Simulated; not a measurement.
# Formation energy and levels of the vacancy V_Li in LiF (Fm-3m)

Charge states of V_Li in LiF (Fm-3m), set against the band edges. Model: a cell of 54 host atoms with 1 Li taken out.

Method: place-levels on PBEsol runs: charge-transition levels and formation energies with image-charge correction and potential alignment at the atomic sites; PAW set soft_1.

### 1. Set-up

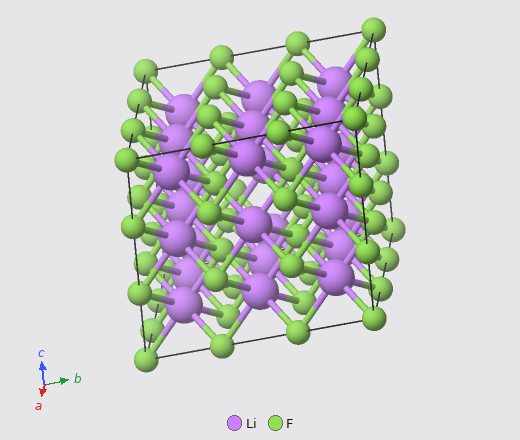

The cell as given, slightly off an axis (lithium purple, fluorine green). Bonds to atoms that aren't drawn are left out. Some periodic images of atoms are drawn too.

The cell holds 53 atoms: 26 Li and 27 F. Its edges and angles: a = 8.754 Å, b = 8.754 Å, c = 8.754 Å, α = 60.0°, β = 60.0°, γ = 60.0°. It derives from LiF (space group Fm-3m). Nearest the centre at fractional (0.667, 0.667, 0.333): F28 at 2.06 Å, F32 at 2.06 Å, F44 at 2.06 Å, F34 at 2.06 Å, F46 at 2.06 Å, F50 at 2.06 Å, Li13 at 2.92 Å, Li15 at 2.92 Å.

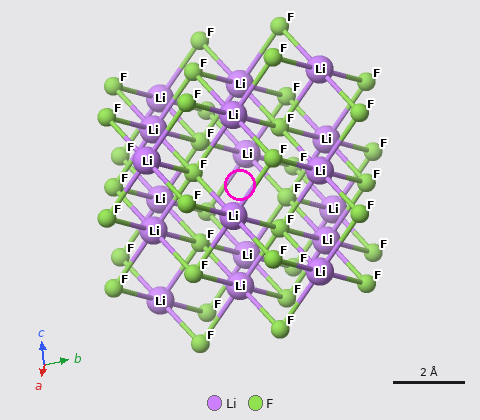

The atoms within 5 Å of the centre. A ring marks the centre wherever it is empty.

Structure file:

```xyz
53
Lattice="0.0000 6.1902 6.1902 6.1902 0.0000 6.1902 6.1902 6.1902 0.0000" Properties=species:S:1:pos:R:3 pbc="T T T"
Li    0.0000    0.0000    0.0000
F     2.0634    2.0634    2.0634
Li    2.0634    2.0634    0.0000
F     4.1268    4.1268    2.0634
Li    4.1268    4.1268    0.0000
F     6.1902    6.1902    2.0634
Li    2.0634    0.0000    2.0634
F     4.1268    2.0634    4.1268
Li    4.1268    2.0634    2.0634
F     6.1902    4.1268    4.1268
Li    6.1902    4.1268    2.0634
F     8.2536    6.1902    4.1268
Li    4.1268    0.0000    4.1268
F     6.1902    2.0634    6.1902
Li    6.1902    2.0634    4.1268
F     8.2536    4.1268    6.1902
Li    8.2536    4.1268    4.1268
F    10.3170    6.1902    6.1902
Li    0.0000    2.0634    2.0634
F     2.0634    4.1268    4.1268
Li    2.0634    4.1268    2.0634
F     4.1268    6.1902    4.1268
Li    4.1268    6.1902    2.0634
F     6.1902    8.2536    4.1268
Li    2.0634    2.0634    4.1268
F     4.1268    4.1268    6.1902
Li    4.1268    4.1268    4.1268
F     6.1902    6.1902    6.1902
Li    6.1902    6.1902    4.1268
F     8.2536    8.2536    6.1902
Li    4.1268    2.0634    6.1902
F     6.1902    4.1268    8.2536
Li    6.1902    4.1268    6.1902
F     8.2536    6.1902    8.2536
Li    8.2536    6.1902    6.1902
F    10.3170    8.2536    8.2536
Li    0.0000    4.1268    4.1268
F     2.0634    6.1902    6.1902
Li    2.0634    6.1902    4.1268
F     4.1268    8.2536    6.1902
Li    4.1268    8.2536    4.1268
F     6.1902   10.3170    6.1902
Li    2.0634    4.1268    6.1902
F     4.1268    6.1902    8.2536
Li    4.1268    6.1902    6.1902
F     6.1902    8.2536    8.2536
Li    6.1902    8.2536    6.1902
F     8.2536   10.3170    8.2536
Li    4.1268    4.1268    8.2536
F     6.1902    6.1902   10.3170
F     8.2536    8.2536   10.3170
Li    8.2536    8.2536    8.2536
F    10.3170   10.3170   10.3170
```

The host's dielectric constants go in as inputs: 2.09 for the electrons alone, 9.46 with the ions, from a response run on this crystal (DFPT, PBEsol) at that run's own cell.

The relaxed host is scaled by +3.0 % along all axes; the dielectric constants are those of the unstrained host.

The cell's shortest repeat is 8.8 Å.

### 2. Charge states

Levels follow from differences of total energies between charge states, each relaxed by itself.

Random displacements of about 0.05 Å break the site symmetry at the start, so that the relaxation can reach a distorted minimum if there is one. Forces are taken at one point at (¼, ¼, ¼). The cell holds 1 electron more than the neutral one, with a uniform background that keeps it neutral on the whole.

The sampling was tested on the host first: at the k-points planned (1x1x1 shifted 0.25 0.25 0.25) its energy lies 0.005 eV an atom from the dense-mesh value, under the bound of 0.02 eV set for this test; that bounds the host's error, not the defect's.

One of the inputs; charge, spin and start change from state to state.

File qm1.relax/input.yaml:

```yaml
crystal:
  lattice:
    - [0.0, 2.06339267, 2.06339267]
    - [2.06339267, 0.0, 2.06339267]
    - [2.06339267, 2.06339267, 0.0]
  atoms:
    - { symbol: Li, position: [0.0, 0.0, 0.0] }
    - { symbol: F, position: [0.5, 0.5, 0.5] }
  supercell: [3, 3, 3]
  defects: [{ vacancy: 50 }]
total_charge: -1
basis:
  ecutwfc: 420
  xc_grid: 2
hamiltonian:
  xc: pbesol
  pseudopotentials: { kind: paw, paw: { folder: soft_1 }, xc_functional: pbe }
kpoints:
  mp_grid: { grid: [1, 1, 1], shift: [0.25, 0.25, 0.25] }
scf:
  occupations: { method: fixed }
  max_iter: 60
output:
  forces: true
  charged_corrections: { epsilon: 2.09, static_epsilon: 9.46 }
relax:
  f_tol: 0.02
  max_steps: 80
  random_displacement: { amplitude: 0.05, seed: 3044 }
checkpoint:
  write: "../qm1.relax.run"
  compress: false
  write_wavefunctions: true
  write_every: 100000
```

Started as:

```bash
> dft run input.yaml --threads 4 --pin off --max-ram 7536MiB --backend cpu --events-out ev --progress --plain --runs-dir out
```

Defect states can disperse in a cell of this size, so the energy is taken again at a 2×2×2 shifted mesh, on the relaxed structure.

The run of this state that the levels use, under PBEsol:

File qm1.point/input.yaml:

```yaml
crystal:
  checkpoint: "../qm1.relax.run"
  host: checkpoint
total_charge: -1
basis:
  ecutwfc: 420
  xc_grid: 2
hamiltonian:
  xc: pbesol
  pseudopotentials: { kind: paw, paw: { folder: soft_1 }, xc_functional: pbe }
kpoints:
  mp_grid: { grid: [2, 2, 2], shift: [0.5, 0.5, 0.5] }
scf:
  occupations: { method: fermi_dirac, width: 0.01 }
  max_iter: 60
output:
  forces: true
  eigenvalues: true
  charged_corrections:
    epsilon: 2.09
    static_epsilon: 9.46
    defect_position: [0.666667, 0.666667, 0.333333]
  eigenstates: { localisation: true }
  populations: true
  band_densities: [{ bands: [v1, v1] }, { bands: [c1, c1] }]
  write_density: true
  write_potential: true
  volumetric_format: npy
  elf: true
checkpoint:
  read: "../qm1.relax.run"
  write: "../qm1.point.run"
  compress: false
  write_wavefunctions: false
  write_every: 100000
```

Relaxations under PBEsol at one point at (¼, ¼, ¼); times on 4 threads of Arm Neoverse V2, shared host:

```
charge  moment (μB)  occupations        outcome  steps  largest displacement against the far atoms (Å)  time
    −1            0        fixed      converged      4                                            0.14  14 s
     0            1        fixed  not converged      -                                               -  25 s
     0            1  fermi-dirac      converged      4                                            0.14  53 s
    +1            0        fixed  not converged      -                                               -  12 s
    +1            0  fermi-dirac      converged      5                                            0.14  30 s
    +1            2        fixed      converged      5                                            0.14  76 s
```

Single points under PBEsol at a 2×2×2 shifted mesh; times on 4 threads of Arm Neoverse V2, shared host:

```
charge  moment (μB)  occupations    outcome  time
    −1            0  fermi-dirac  converged  23 s
     0            1  fermi-dirac  converged  67 s
    +1            0  fermi-dirac  converged  31 s
    +1            2  fermi-dirac  converged  68 s
```

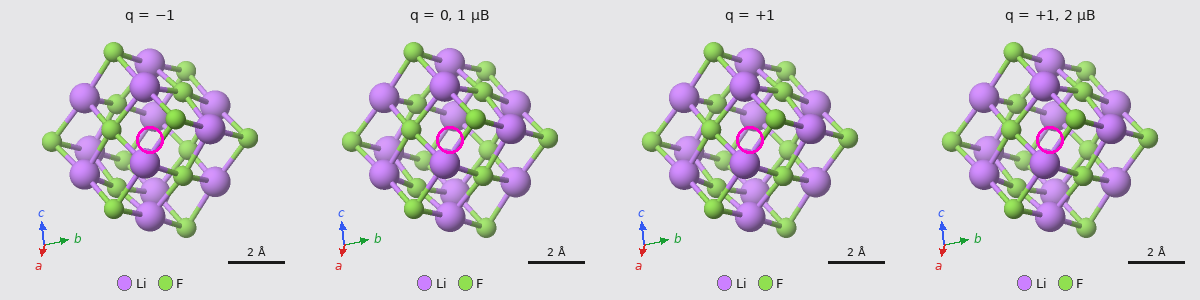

The structures near the centre after relaxation with PBEsol, by charge. A ring marks the centre wherever it is empty.

Distances (Å) from the ideal centre to the nearest atoms after relaxation with PBEsol:

```
charge  moment (μB)      1.      2.      3.      4.      5.      6.
    −1            0  F 2.20  F 2.20  F 2.20  F 2.20  F 2.20  F 2.20
     0            1  F 2.20  F 2.20  F 2.20  F 2.20  F 2.21  F 2.21
    +1            0  F 2.20  F 2.20  F 2.20  F 2.21  F 2.21  F 2.21
    +1            2  F 2.20  F 2.20  F 2.20  F 2.20  F 2.21  F 2.21
```

### 3. Placing the levels, PBEsol

A charged cell interacts with its images and the background, and its potential has another zero than the host's. place-levels removes the first by a point-charge model, screened by the static dielectric constant since the ions have relaxed around the charge, and the second by comparing potentials at atoms far from the defect.

The host is a run of the defect-free crystal in the same cutoffs, grids and k-points, so that basis and sampling errors cancel in part in the differences. The host is run in a cell of 2 atoms on a matching mesh. Its band edges are searched through the zone by a band path, so the gap is smaller than, or equal to, that on the mesh. Chemical potentials are energies per atom of Li (bcc), run with the same functional and cutoff.

File levels.point.yaml:

```yaml
host:
  run: host.point.run
states: [qm1.point.run, q0_M1.point.run, qp1.point.run, qp1_M2.point.run]
geometry_from:
  qm1.point.run: qm1.relax.run
  q0_M1.point.run: q0_M1.relax_smeared.run
  qp1.point.run: qp1.relax_smeared.run
  qp1_M2.point.run: qp1_M2.relax.run
chemical_potentials:
  Li:
    energy: -202.997011
    dataset: <sha256 of the dataset>
epsilon: 2.09
static_epsilon: 9.46
vertical:
  - { from: qm1.point.run, to: qm1.point_neutral.run }
  - { from: qp1.point.run, to: qp1.point_neutral.run }
  - { from: qp1_M2.point.run, to: qp1_M2.point_neutral.run }
```

Started as:

```bash
> dft place-levels levels.point.yaml -- --threads 4 --pin off --max-ram 7536MiB
```

Numbers of over 12 decimals in the logs are rounded to 6 here.

What it wrote:

```text
[... repeated set-up lines and file paths are left out, and long positions are rounded to six places ...]
(+1/0) 0.000 eV above the valence edge (-0.107 eV without the band-filling correction), 8.308 eV under the conduction edge
(0/-1) 0.304 eV above the valence edge, 8.004 eV under the conduction edge
formation energy of charge +1: +6.699 eV with the Fermi level at the valence edge
formation energy of charge 0: +6.699 eV with the Fermi level at the valence edge
formation energy of charge -1: +7.004 eV with the Fermi level at the valence edge
vertical -1 to 0: no energy, since no alignment is typed
  the change from vertical[0].from (qm1.point.run) to vertical[0].to (qm1.point_neutral.run): by its potential at epsilon 2.09 it stands at 0.665 0.667 0.334, with an rms radius of about 4.7 Å (2.7 2.7 2.7 Å across the planes of the cell's vectors); [...]
vertical +1 to 0: no energy, since no alignment is typed
  the change from vertical[1].from (qp1.point.run) to vertical[1].to (qp1.point_neutral.run): by its potential at epsilon 2.09 it is spread over the cell along a vector, with an rms radius of about 6.0 Å (3.5 3.5 3.5 Å across the planes of the cell's [...]
vertical +1 to 0: no energy, since no alignment is typed
  the change from vertical[2].from (qp1_M2.point.run) to vertical[2].to (qp1_M2.point_neutral.run): by its potential at epsilon 2.09 it stands at 0.666 0.666 0.334, with an rms radius of about 5.0 Å (2.9 2.9 2.9 Å across the planes of the cell's vectors); [...]
  edges by pbesol, gap 8.308 eV; the host is sampled to repeats of 17.51 Å
  the defect's cells are sampled to repeats of 17.51 Å, like sampling
  charge +1: -26966.9436 eV with its correction of -0.127 eV, at epsilon 9.46, aligned at sites: -0.4084 eV, mean over 21 atomic sites at or beyond 4.38 Å from the defect at [0.6667, 0.6667, 0.3333], with +0.000000 for the charge's moments and without [...]
  states[3] (qp1_M2.point.run): levels filled in part (TS 0.010 eV): its energy is of no whole electron's
  charge 0: +0.000 eV for its dipole among its images, +0.000 omitted
  states[1] (q0_M1.point.run): levels filled in part (TS 0.008 eV): its energy is of no whole electron's
  charge -1: -26966.1160 eV with its correction of +0.410 eV, at epsilon 9.46, aligned at sites: -0.1278 eV, mean over 21 atomic sites at or beyond 4.38 Å from the defect at [0.6667, 0.6667, 0.3333], with +0.000000 for the charge's moments and without [...]
  charge +1: states[2] (qp1.point.run) stands 0.037 eV higher, with a moment of 0.00 μB against 2.00
  states[2] (qp1.point.run): levels filled in part (TS 0.019 eV): its energy is of no whole electron's
  of states[3] (qp1_M2.point.run): it parts from the run at its places by a charge that spreads by about 2.9 Å along one vector (1.2 Å or more is wide), by its potential at epsilon 2.09, taken for that of held ions (one typed too small widens it), where the [...]
  of states[1] (q0_M1.point.run): its alignment with the host at atomic sites is doubtful: the cell is too small to show whether the defect's potential has decayed: take a larger one
  of states[0] (qm1.point.run): it parts from the run at its places by a charge that spreads by about 2.7 Å along one vector (1.2 Å or more is wide), by its potential at epsilon 2.09, taken for that of held ions (one typed too small widens it), where the cell [...]
  of states[2] (qp1.point.run): it parts from the run at its places by a charge that spreads by about 3.5 Å along one vector (1.2 Å or more is wide), by its potential at epsilon 2.09, taken for that of held ions (one typed too small widens it), where the cell [...]
  of vertical[0].from (qm1.point.run): it parts from the run at its places by a charge that spreads by about 2.7 Å along one vector (1.2 Å or more is wide), by its potential at epsilon 2.09, taken for that of held ions (one typed too small widens it), where [...]
  vertical[0].to (qm1.point_neutral.run): levels filled in part (TS 0.007 eV): its energy is of no whole electron's
  vertical[1].from (qp1.point.run): levels filled in part (TS 0.019 eV): its energy is of no whole electron's
  of vertical[1].from (qp1.point.run): it parts from the run at its places by a charge that spreads by about 3.5 Å along one vector (1.2 Å or more is wide), by its potential at epsilon 2.09, taken for that of held ions (one typed too small widens it), where [...]
  vertical[1].to (qp1.point_neutral.run): levels filled in part (TS 0.008 eV): its energy is of no whole electron's
  vertical[2].from (qp1_M2.point.run): levels filled in part (TS 0.010 eV): its energy is of no whole electron's
  of vertical[2].from (qp1_M2.point.run): it parts from the run at its places by a charge that spreads by about 2.9 Å along one vector (1.2 Å or more is wide), by its potential at epsilon 2.09, taken for that of held ions (one typed too small widens it), [...]
  vertical[2].to (qp1_M2.point_neutral.run): levels filled in part (TS 0.008 eV): its energy is of no whole electron's
```

It took 0.35 s on 4 threads of Arm Neoverse V2, shared host.

Levels between the charges placed, in eV above the valence top:

```
        gap (eV)  (+1/0)  (0/−1)
PBEsol      8.31    0.00    0.30
```

Corrections by state:

```
charge  moment (μB)  image terms and alignment (eV)  band filling (eV)  ε used  over the lowest of its charge, as the program ranks them, band filling apart (eV)
    +1          2.0                          -0.127             -0.107    9.46                                                                              0.000
     0          1.0                           0.000                  -       -                                                                              0.000
    −1          0.0                           0.410                  -    9.46                                                                              0.000
    +1          0.0                          -0.143                  -    9.46                                                                              0.037
```

The charged structures listed were also run neutral, and place-levels reads from each pair, by the potential or the spins, how wide the charge is by which they differ; that can be the carrier of either run.

```
charge  rms radius (Å)  spread where it is widest against the cell (Å)  wide from (Å)  reading
    +1             5.0                                            2.89           1.24     wide
    −1             4.7                                            2.71           1.24     wide
```

The neutral runs of these pairs need not share the spin of the lowest neutral state, and very wide values only mean spread over the cell.

From the program's caveats on the states, each cut to its opening words:

- charge +1 (2 μB): it parts from the run at its places by a charge that spreads by about 2.9 Å along one vector (1.2 Å or more is wide), by its potential at epsilon 2.09, taken [...]
- charge +1 (2 μB): a band-filling correction moves a carrier to the host's band edge, which changes its energy by -0.107 eV
- charge +1 (2 μB), 0 (1 μB), −1, +1: its alignment with the host at atomic sites is doubtful: the cell is too small to show whether the defect's potential has decayed: take a larger one
- charge −1: it parts from the run at its places by a charge that spreads by about 2.7 Å along one vector (1.2 Å or more is wide), by its potential at epsilon 2.09, taken [...]
- charge +1: it parts from the run at its places by a charge that spreads by about 3.5 Å along one vector (1.2 Å or more is wide), by its potential at epsilon 2.09, taken [...]

The host's formation energy from the elements is -2.943 eV per atom at this strain; it sets how far the chemical potentials can move.

Limit set by the element alone; other compounds of these elements are not counted. Chemical potentials from the elements' reference states: F 0.00 eV, Li -5.89 eV. Formation energy by charge state (F-rich; gap 8.31 eV):

```
charge  at valence top (eV)  at conduction bottom (eV)  correction included (eV)
    +1                 0.81                       9.12                     -0.23
     0                 0.81                       0.81                      0.00
    −1                 1.12                      -7.19                      0.41
```

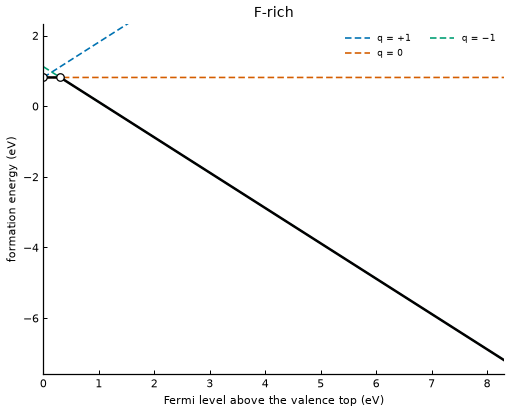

Formation energy against Fermi level; the thick line follows the lowest charge state and circles mark the transition levels.

Limit set by the element alone; other compounds of these elements are not counted. Chemical potentials from the elements' reference states: Li 0.00 eV, F -5.89 eV. Formation energies (Li-rich), with the Fermi level at the valence top and at the conduction bottom (gap 8.31 eV):

```
charge  at valence top (eV)  at conduction bottom (eV)  correction included (eV)
    +1                 6.70                      15.01                     -0.23
     0                 6.70                       6.70                      0.00
    −1                 7.00                      -1.30                      0.41
```

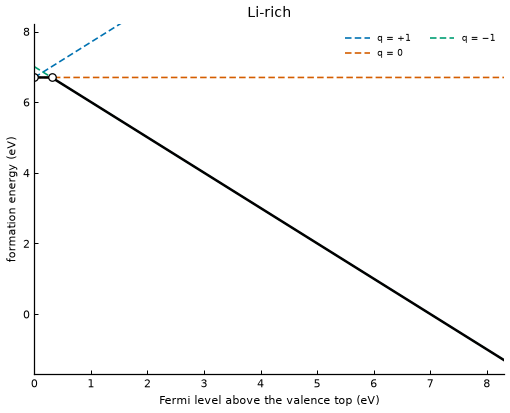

Formation energy against Fermi level; the thick line follows the lowest charge state and circles mark the transition levels.

### 4. What came out

```
gap of the host                                                          : 8.31 eV (PBEsol)
level (plus 1/0)                                                         : 0.00 eV above the valence top (-0.11 eV above the valence top without the band-filling term)
level (0/minus 1)                                                        : 0.30 eV above the valence top
lowest of the charges placed, just above the valence top (0.02 eV)       : 0
lowest of the charges placed, just below the conduction bottom (0.02 eV) : −1
lowest formation energy at mid-gap of the charges run, F-rich            : -3.04 eV
lowest formation energy at mid-gap of the charges run, Li-rich           : 2.85 eV
```

Of the charges placed (−1, 0 and +1), the lowest changes at 0.30 eV (0/−1) above the valence top, in a gap of 8.31 eV. (0/−1) lies nearer to a band edge than the share of the finite-size correction in it (0.41 eV), and that correction holds for a localised charge alone. Charges below −1 were not placed, so these runs say nothing of levels that involve them. States placed: +1 at 2 μB and 0 μB; 0 at 1 μB; −1 at 0 μB. Other spin states or structures, where not listed, weren't placed. The program finds carriers beyond a band edge of the host and adds a band-filling term at charge +1 (-0.11 eV); steps to such a charge show no bound level, and a defect level inside a band would be read the same way. The program doubts the alignment of potentials for at least one state, a sign that the cell is small. Limits: the images are only 8.8 Å apart; PBEsol makes the gap too small and tends to spread out bound carriers; where a gas molecule sets a chemical potential or the host's formation energy, its binding is uncorrected.

[Logs are printed without paths, hosts, clocks, repeated set-up lines and the standing remarks that a program may print on its own settings, such as how far it seeks lower states.]

[Hosts, paths, dates, database ids (printed as entryN), source tags and the programs' standing remarks are cut or masked in the printed files.]

[Where a table of states has a column of steps, it counts the stored structures, which are thinned; the runs took as many ionic steps or more.]

[A defect's name tells the site on which it was built; relaxed atoms can leave that site.]

[For some hosts the program warned that the k-mesh of the response run may be too coarse for force constants and the static dielectric constant; such warnings are not shown here.]
